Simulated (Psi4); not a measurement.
# C5H6 (2-methyl-1-buten-3-yne): r2SCAN/def2-SVP

What is the vertical ionisation energy of C5H6 (2-methyl-1-buten-3-yne) at r2SCAN/def2-SVP? The job is set up through a Python script.

The calculation is run with Psi4 1.11.

**Experimental background.**

NIST CCCBDB quotes, for the gas: dipole moment 0.51 D.

The runs below are set against these values where they give the same quantity.

## (1) The structure to begin with

The species is C5H6 (11 atoms), meant as a singlet with charge 0. SMILES: `C#CC(=C)C`. Geometry: relaxed at PBE0-D4/def2-TZVP.

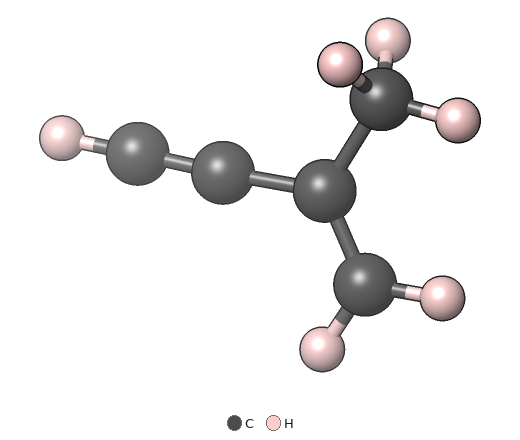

The structure, seen from a chosen angle (carbon dark grey, hydrogen pink).

## (2) The energy at r2SCAN/def2-SVP

c5h6.xyz reads:

```xyz
11
C5H6
C     -1.345100     1.765600     1.023600
C     -0.786700     0.836000     0.502900
C     -0.073000    -0.237900    -0.105500
C     -0.718400    -1.309500    -0.570900
C      1.416500    -0.080200    -0.182900
H     -1.852900     2.580700     1.482100
H     -0.174900    -2.125300    -1.033200
H     -1.795300    -1.393800    -0.500600
H      1.842600     0.040200     0.816500
H      1.678700     0.815000    -0.752400
H      1.874100    -0.947800    -0.659100
```

job.py reads:

```python
import psi4

psi4.set_memory(1600000000)
psi4.set_num_threads(1)
psi4.set_output_file('c5h6.out', False)

with open('c5h6.xyz') as f:
    atoms = ''.join(f.readlines()[2:])
mol = psi4.geometry('0 1\n' + atoms + 'symmetry c1\nno_reorient\nno_com')

psi4.set_options({
    'puream': True,
    'e_convergence': 1e-09,
    'd_convergence': 1e-08,
    'scf_type': 'pk',
    'dft_radial_points': 99,
    'dft_spherical_points': 590,
})

e = psi4.energy('r2scan/def2-SVP')
print(f'r2scan/def2-SVP energy: {e:.10f} Eh')
```

Command:

```bash
$ python job.py
```

c5h6.out:

```text
[...]
  Running in c1 symmetry.
[...]
  Nuclear repulsion =  143.477209785200586
[...]
  Multiplicity = 1
[...]
  Nalpha       = 18
  Nbeta        = 18
[...]
    Number of basis functions: 100
[...]
   @RKS iter   1:  -193.36900294787989   -2.62597e-01   8.25711e-03 ADIIS/DIIS
[...]
   @RKS iter  12:  -193.78104895475434   -1.44951e-11   6.88867e-09 DIIS
[...]
    Orbital Energies [Eh]
    ---------------------
    Doubly Occupied:
       1A    -10.080024     2A    -10.052631     3A    -10.051867
       4A    -10.051029     5A    -10.047513     6A     -0.785086
       7A     -0.696741     8A     -0.657058     9A     -0.570090
      10A     -0.484659    11A     -0.449885    12A     -0.413665
      13A     -0.395687    14A     -0.357691    15A     -0.340501
      16A     -0.297065    17A     -0.255157    18A     -0.223038
[...]
  @RKS Final Energy:  -193.78104895475434
   => Energetics <=
    Nuclear Repulsion Energy =            143.4772097852005857
    One-Electron Energy =                -543.0556221083709261
    Two-Electron Energy =                 234.9155560915346825
    DFT Exchange-Correlation Energy =     -29.1181927231186535
    Empirical Dispersion Energy =           0.0000000000000000
    VV10 Nonlocal Energy =                  0.0000000000000000
    Total Energy =                       -193.7810489547543398
[...]
 Multipole Moments:
 ------------------------------------------------------------------------------------
     Multipole            Electronic (a.u.)      Nuclear  (a.u.)        Total (a.u.)
 ------------------------------------------------------------------------------------
 L = 1.  Multiply by 2.5417464519 to convert [e a0] to [Debye]
 Dipole X            :         14.3121395          -14.1122857            0.1998538
 Dipole Y            :         -9.1428897            9.0952518           -0.0476379
 Dipole Z            :         -6.3876563            6.3428657           -0.0447906
 Magnitude           :                                                    0.2102786
[...]
```

Standard output:

```text
r2scan/def2-SVP energy: -193.7810489548 Eh
```

It took 35 s on 1 thread of AMD EPYC 9R45 (Zen 5), shared host; peak memory 0.79 GiB.

## (3) The doublet cation at the same level

c5h6.xyz is that of step 2.

c5h6.py reads:

```python
import psi4

psi4.set_memory('1600 MB')
psi4.set_num_threads(1)
psi4.set_output_file('run.log', False)

with open('c5h6.xyz') as f:
    atoms = ''.join(f.readlines()[2:])
geom = psi4.geometry('1 2\n' + atoms + 'symmetry c1\nno_reorient\nno_com')

psi4.set_options({
    'basis': 'def2-SVP',
    'reference': 'uks',
    'puream': True,
    'e_convergence': 1e-09,
    'd_convergence': 1e-08,
    'scf_type': 'pk',
    'dft_radial_points': 99,
    'dft_spherical_points': 590,
    'maxiter': 200,
})

E, wfn = psi4.energy("R2SCAN", molecule=geom, return_wfn=True)
psi4.oeprop(wfn, "QUADRUPOLE", "WIBERG_LOWDIN_INDICES", "LOWDIN_CHARGES")
print(f'R2SCAN energy: {E:.10f} Eh')
```

Command:

```bash
$ python c5h6.py
```

run.log:

```text
[...]
  Running in c1 symmetry.
[...]
  Nuclear repulsion =  143.477209785200586
[...]
  Multiplicity = 2
[...]
  Nalpha       = 18
  Nbeta        = 17
[...]
    Number of basis functions: 100
[...]
   @UKS iter   1:  -193.20384037025119   -9.74345e-02   6.57662e-03 DIIS/ADIIS
[...]
   @UKS iter  17:  -193.45299015885325   -1.36424e-12   6.03552e-09 DIIS
[...]
   @S^2 Observed:                7.686653771E-01
[...]
    Orbital Energies [Eh]
    ---------------------
    Alpha Occupied:
       1A    -10.343891     2A    -10.322498     3A    -10.313420
       4A    -10.301228     5A    -10.250273     6A     -1.039263
       7A     -0.956877     8A     -0.882922     9A     -0.808537
      10A     -0.716044    11A     -0.687230    12A     -0.647637
      13A     -0.614254    14A     -0.571831    15A     -0.555737
      16A     -0.539520    17A     -0.495235    18A     -0.493909
    Alpha Virtual:
      19A     -0.310351    20A     -0.208393    21A     -0.157226
      22A     -0.093284    23A     -0.082775    24A     -0.061058
      25A     -0.047856    26A     -0.017757    27A     -0.008000
[...]
  @UKS Final Energy:  -193.45299015885325
   => Energetics <=
    Nuclear Repulsion Energy =            143.4772097852005857
    One-Electron Energy =                -534.5547363200914788
    Two-Electron Energy =                 226.4435220783362865
    DFT Exchange-Correlation Energy =     -28.8189857022986082
    Empirical Dispersion Energy =           0.0000000000000000
    VV10 Nonlocal Energy =                  0.0000000000000000
    Total Energy =                       -193.4529901588532539
[...]
 Multipole Moments:
 ------------------------------------------------------------------------------------
     Multipole            Electronic (a.u.)      Nuclear  (a.u.)        Total (a.u.)
 ------------------------------------------------------------------------------------
 L = 1.  Multiply by 2.5417464519 to convert [e a0] to [Debye]
 Dipole X            :         13.3567357          -14.1122857           -0.7555501
 Dipole Y            :         -8.8814268            9.0952518            0.2138250
 Dipole Z            :         -6.1482993            6.3428657            0.1945665
 Magnitude           :                                                    0.8089704
 L = 2.  Multiply by 1.3450342976 to convert [e a0^2] to [Debye ang]
 Quadrupole XX       :       -178.4370201          164.8008352          -13.6361849
 Quadrupole XY       :         51.7760612          -54.8884207           -3.1123596
[...]
```

The script printed:

```text
R2SCAN energy: -193.4529901589 Eh
```

Run time: 79 s. Hardware: 1 thread of AMD EPYC 9R45 (Zen 5), shared host; peak memory 0.79 GiB.

## (4) What came out

At r2SCAN/def2-SVP:

| quantity | value |
| --- | --- |
| singlet C5H6: total energy | -193.78105 Eh |
| singlet C5H6: dipole moment | 0.53 D |
| singlet C5H6: HOMO energy | -6.07 eV |
| singlet C5H6: LUMO energy | -1.38 eV |
| singlet C5H6: HOMO–LUMO gap | 4.69 eV |
| doublet cation: total energy | -193.45299 Eh |
| doublet cation: HOMO energy (highest over α and β) | -13.36 eV |
| doublet cation: LUMO energy (lowest over α and β) | -11.74 eV |
| doublet cation: ⟨S²⟩ | 0.769 |
| vertical ionisation energy (to the doublet cation) | 8.927 eV |

**Reading.** The vertical ionisation energy comes to 8.93 eV (206 kcal/mol). The negative HOMO energy of the first species, 6.07 eV, lies 2.86 eV below that difference. At r2SCAN/def2-SVP: Experiment gives 0.51 D for the dipole moment (NIST CCCBDB), so the computed value is 0.02 D (5 %) too high.
